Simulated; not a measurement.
## Run report: TiB, single-point calculation

The run: single-point calculation of TiB (I-4m2, 2 atoms in the cell). Method and program: DFT r2SCAN, scalar-relativistic, plane waves, PAW, no spin polarisation.

The structure derives from an entry of the Crystallography Open Database. It belongs to a series of runs on one base structure; here: strain +0.030 along x and y, -0.030 along z, atoms carried along. Figures and captions count atoms from 1; the log counts them from 0 in places.

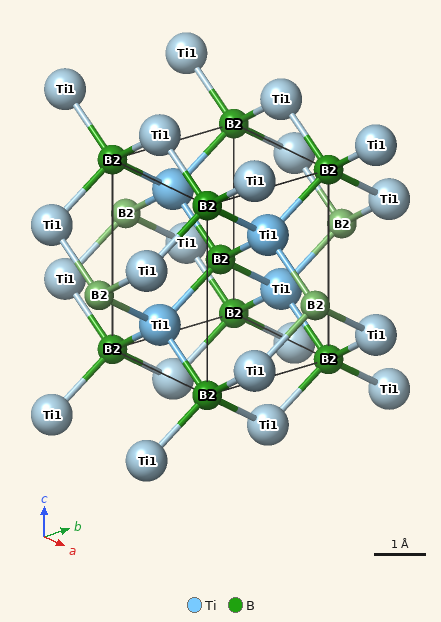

Fig. 1: The structure (ball-and-stick view of the cell 2 times as large as that of the calculation, set on its symmetry axes, seen at an oblique angle; neighbours outside the cell are drawn fainter; atoms are numbered from 1 in the order of the input). An atom can appear more than once, as a periodic image. Near neighbours in the periodic cell (some may lie outside the picture): Ti has 4 B at 1.84 Å; B has 4 Ti at 1.84 Å.

Input file:
```yaml
crystal:
  lattice:
    - [0.0, 2.16403, 2.03797]
    - [2.16403, 0.0, 2.03797]
    - [2.16403, 2.16403, 0.0]
  atoms:
    - { symbol: Ti, position: [0.75, 0.75, 0.75] }
    - { symbol: B, position: [0.0, 0.0, 0.0] }
basis:
  ecutwfc: 500
kpoints:
  mp_grid: { grid: [20, 20, 20] }
hamiltonian:
  xc: r2scan
scf:
  occupations: { method: gaussian, width: 0.15 }
output:
  forces: true
  stress: true
  eigenvalues: true
  write_density: true
  write_potential: true
  elf: true
  volumetric_format: npy
```

Run on 1 thread of Arm Neoverse V1, 24 GiB of memory available, shared host.

Command:
```bash
dft run input.yaml --threads 1 --pin off --max-ram 2560MiB --backend cpu --events-out ev --progress --plain --runs-dir out
```

Log:
```
Engine: dft, aarch64-unknown-linux-gnu
Pseudopotentials: kind: paw
Pseudopotential: Ti, paw, valence charge 12, recommended cutoff 500 eV (meta_gga), Ti.paw
Pseudopotential: B, paw, valence charge 3, recommended cutoff 500 eV (meta_gga), B.paw
Functional definition: r2SCAN
  parameter k0 = 0.174
  parameter k1 = 0.065
  parameter a1 = 4.9479
  exchange = r2scan_x(k0 = k0, k1 = k1, a1 = a1)
  correlation = r2scan_c
Crystal: 2 atoms, lattice volume = 19.088 Å³
Basis set: ecut = 500 eV, 515 PW (Γ), exchange–correlation on 96×96×96 points (64 copies of the dense FFT grid, shifted against one another)
Bands: 12, of which v1, the nominal top of the filled ones, is band 8 counted from 1 (7 counted from 0)
Symmetry: 8 space group operations
Space group: I-4m2 (ITA 119), of the structure as read, at distance tolerance 2.7e-5 Å
k-points: 641 of 8000 (time reversal used)
Non-local potential: Ti, projectors of the file, l = 0: 3, l = 1: 2, l = 2: 3, l = 3: 1
Non-local potential: B, projectors of the file, l = 0: 2, l = 1: 2, l = 2: 1
PAW form: soft (Blöchl's): semilocal exchange-correlation on the pseudo side does not see the compensation charge
PAW frozen core: Ti, regenerated for the run's functional (the file was generated under x = pbe(κ = 0.804, μ = 0.2195149727645171), c = pbe(β = 0.06672455060314922))
PAW frozen core: B, regenerated for the run's functional (the file was generated under x = pbe(κ = 0.804, μ = 0.2195149727645171), c = pbe(β = 0.06672455060314922))
PAW one-centre angular grid: Ti, 590 points (default); XC on 160 Gauss nodes
PAW one-centre angular grid: B, 302 points (default); XC on 160 Gauss nodes
Initial density: superposition of atomic densities (neutral atoms: chi_scale 0, normalization atom), corrected by the library's trained network
Initial wavefunctions: pseudopotential atomic-orbital guess
Functional: x = r2scan, c = r2scan; τ floored in thin density (d = 2e-4 eV/Å³)
SCF iter   1: F=—  HF=-2656.775364 eV  |F-HF|=—  |Δ(HF+E_count)|=         —  Δρ=9.31e-3  dr2=5.82e-3  dr2_τ=2.38e-1  ethr=1.77e-3  ⟨swp⟩=4.9  Hψ=39285  notcnv=0
preconditioner: auto → none  [metal: Δε(μ)=0.008 eV  Ē_g=8.385 eV  σ=0.150 eV  W_gap=0.03  n_scr=8 (ndim 8)  ℏωp=22.5 eV  f_vac=0.000  D(μ)=0.86/eV (n_scr^D=8)  sad-step TF]
SCF iter   2: F=—  HF=-2656.875265 eV  |F-HF|=—  |Δ(HF+E_count)|=   9.99e-2  Δρ=6.10e-3  dr2=3.70e-3  dr2_τ=3.13e-4  ethr=3.88e-5  ⟨swp⟩=2.0  Hψ=20362  notcnv=0  defer=150
SCF iter   3: F=—  HF=-2656.877346 eV  |F-HF|=—  |Δ(HF+E_count)|=   2.08e-3  Δρ=1.73e-3  dr2=2.73e-4  dr2_τ=1.81e-5  ethr=2.46e-5  ⟨swp⟩=2.0  Hψ=9372  notcnv=0  defer=150
SCF iter   4: F=—  HF=-2656.877725 eV  |F-HF|=—  |Δ(HF+E_count)|=   3.78e-4  Δρ=1.81e-4  dr2=4.21e-6  dr2_τ=3.31e-7  ethr=1.82e-6  ⟨swp⟩=2.1  Hψ=10124  notcnv=0  defer=150
SCF iter   5: F=—  HF=-2656.877738 eV  |F-HF|=—  |Δ(HF+E_count)|=   1.39e-5  Δρ=1.39e-4  dr2=3.57e-6  dr2_τ=1.95e-7  ethr=2.80e-8  ⟨swp⟩=2.5  Hψ=13078  notcnv=0  defer=150
SCF iter   6: F=—  HF=-2656.877738 eV  |F-HF|=—  |Δ(HF+E_count)|=   4.41e-7  Δρ=4.88e-5  dr2=4.92e-7  dr2_τ=2.69e-8  ethr=2.38e-8  ⟨swp⟩=2.5  Hψ=11679  notcnv=0  defer=150
SCF iter   7: F=-2656.877738 eV  HF=-2656.877738 eV  |F-HF|=3.03e-9  |Δ(HF+E_count)|=   2.40e-7  Δρ=1.16e-5  dr2=3.07e-8  dr2_τ=3.69e-10  ethr=6.67e-10  ⟨swp⟩=9.9  Hψ=50267  notcnv=0
SCF 1 converged in 7 iterations: F = -2656.877738 eV  dr2 = 3.07e-8
  greatest PAW one-centre occupation: 1.002 electrons in one spin orbital (limit 2), on the Ti atom at site 0 (counted from 0), in its partial waves of l = 1
SCF converged after 7 iterations
Free energy (F): -2656.877738 eV
Harris-Foulkes:  -2656.877738 eV  (|F-HF|=3.03e-9)
Internal energy: -2656.868245 eV  (E = F + TS)
E sigma→0 (E₀):  -2656.872992 eV
Entropy (-TS):   -0.009493 eV (-4.747 meV/atom)
Fermi energy:    14.836667 eV
--- Per-component energies (eV) ---
  E_band       = -108.791069
  E_kinetic    = 341.853548
  E_local      = -812.910551  (includes V_loc(G=0)·N_el)
  E_nonlocal   = 25.632776
  E_hartree    = 348.124354
  E_xc         = -129.253824
  E_vxc        = -181.727040  (∫ρ·V_xc dr)
  E_paw        = -1141.197993  (= ΣΔE_a)
  E_vpaw       = -189.588423  (= ΣTr[D̂ρ^β])
  E_aug_tail   = 0.000095  (compensation charges beyond the density's cutoff)
  E_vtau       = 11.697977  (kinetic-family band-sum trace: ∫τ·v_τ [+ j·A + Jᵃ·Aᵃ] dr)
  E_ewald      = -1288.844752
  E_core_change = -0.271899  (= ΣΔE_core)
  E_smearing   = -0.009493  (= −TS)
  E_closure    = -0.000000  (closes the sum)
  Σ components = -2656.877738   (vs F -2656.877738, Δ=0.00e0)
--- Forces (eV/Å), atoms counted from 1 ---
  atom   1  Ti     0.00000000    -0.00000000     0.00000000
  atom   2  B     -0.00000000     0.00000000    -0.00000000
  max |Σ_I F_I| component: 4.30e-16 eV/Å
--- Stress (GPa, compression-positive) ---
      113.495503       0.000000       0.000000
        0.000000     113.495503       0.000000
        0.000000       0.000000      98.100411
  P = ⅓ Tr σ = 108.3638 GPa (1083.638 kbar)
--- Band table (eV; the first three rows and the last of 641) ---
  k-point 0: bands = ["-42.3343", "-17.4491", "-17.4491", "-17.4041", "5.3219", "12.7643", "12.7643", "12.9715", "18.0021", "18.6643", "27.4800", "27.6002"]
  k-point 1: bands = ["-42.3316", "-17.4633", "-17.4525", "-17.4113", "5.3931", "12.7511", "12.7936", "12.9855", "17.9775", "18.6278", "27.4366", "27.6312"]
  k-point 2: bands = ["-42.3237", "-17.5131", "-17.4625", "-17.4235", "5.6026", "12.6813", "12.8754", "13.0595", "17.9187", "18.5321", "27.1034", "27.6963"]
  k-point 640: bands = ["-42.1702", "-18.0901", "-17.7867", "-17.7867", "9.9228", "10.0936", "16.4155", "16.4155", "16.5377", "19.8332", "21.0068", "21.0068"]
```

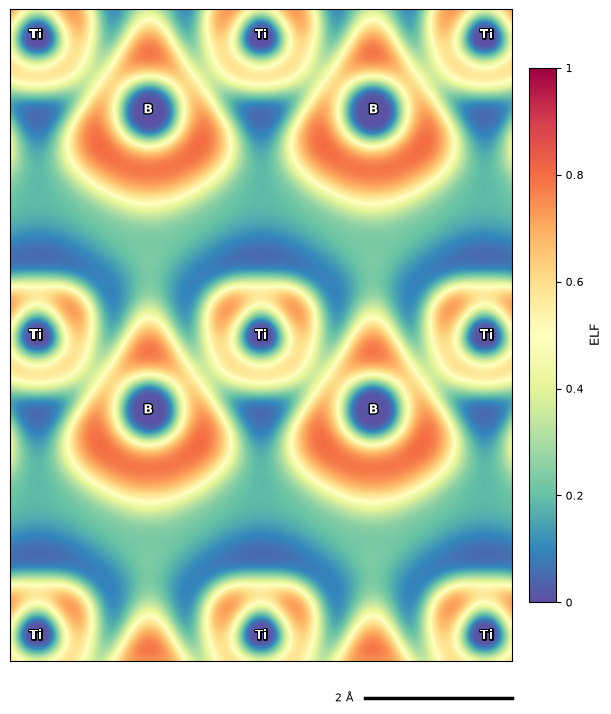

Fig. 2: Electron localisation function on the (010) plane of the conventional cell. Ti–B (1.84 Å): the ELF peaks at about 0.60 in the valence shell of B, 0.6 Å from its nucleus, and drops to about 0.35 between the two atoms. The strong features right at Ti lie inside the PAW spheres (semicore, d or f shells) and say nothing about bonding. The fields are those of the smooth PAW valence density.

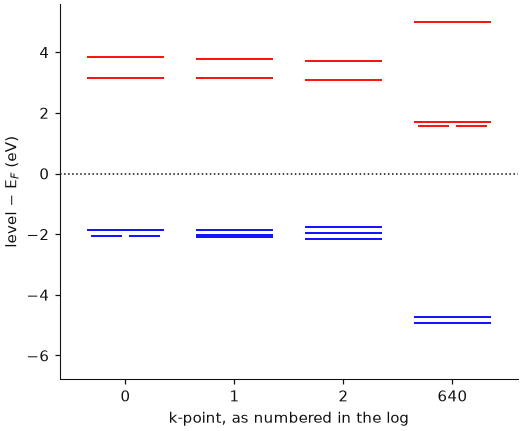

Fig. 3: Kohn–Sham levels near the Fermi level (dotted) at the few k-points that the log prints; levels within 0.02 eV of each other stand side by side. The system is metallic on the full mesh.

Results in brief:

| quantity | value |
| --- | --- |
| outcome | converged |
| space group (tolerance 0.01 Å) | I-4m2 (119) |
| electrons treated | 15 |
| free energy | −2656.8777 eV |
| Fermi energy | 14.837 eV |
| gap on the k-point mesh | none (metallic) |
| pressure | 108.36 GPa |
| largest force (length of the vector) | under 0.001 eV/Å |
| wall time | 44 s |
| peak memory | 0.56 GiB |

Notes:

The cell is under a pressure of 108 GPa at this level, so it is not at its equilibrium volume.
